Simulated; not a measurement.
# Electron bands of BN

BN (space group P6₃/mmc, No. 194), with a = 2.498 Å and c = 6.636 Å. The plot shows bands calculated with the PBEsol functional (a plane-wave cutoff of 420 eV and 12 × 12 × 4 k-points). Dots are the computed points. Zero is the top of the valence band.

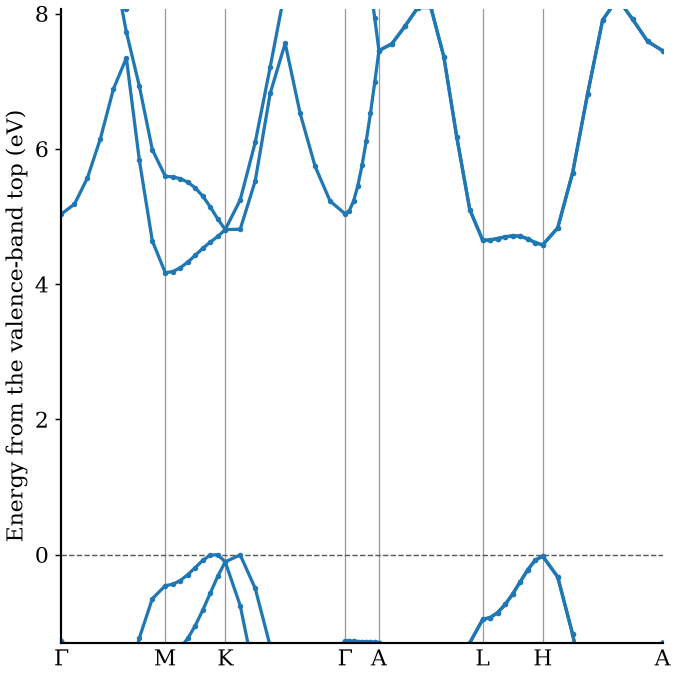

Along this path the valence-band top lies between K and M (about 13 % of the way from K) and the conduction-band bottom at M. The gap between them is 4.17 eV and indirect; the smallest vertical gap is 4.60 eV, at H. Another maximum, between K and Γ (about 13 % of the way from K), lies only 3 meV lower. PBEsol as a rule gives too small a gap, so the measured one is probably larger.

| point | highest filled (eV) | lowest empty (eV) | difference (eV) |
| --- | --- | --- | --- |
| Γ | −1.28 | 5.04 | 6.32 |
| M | −0.46 | 4.17 | 4.63 |
| K | −0.11 | 4.81 | 4.91 |
| A | −1.30 | 7.45 | 8.75 |
| L | −0.96 | 4.65 | 5.60 |
| H | −0.02 | 4.58 | 4.60 |

What the underlying runs cost (PBEsol, BN, 4 atoms, k-mesh 12×12×4, cutoff 420 eV), all on 4 threads of Arm Neoverse V1, shared host:

| run | dense mesh | wall time |
| --- | --- | --- |
| SCF | – | 0.69 s |
| SCF, dense-mesh levels and bands, from a saved state | 24×24×8 | 2.2 s |
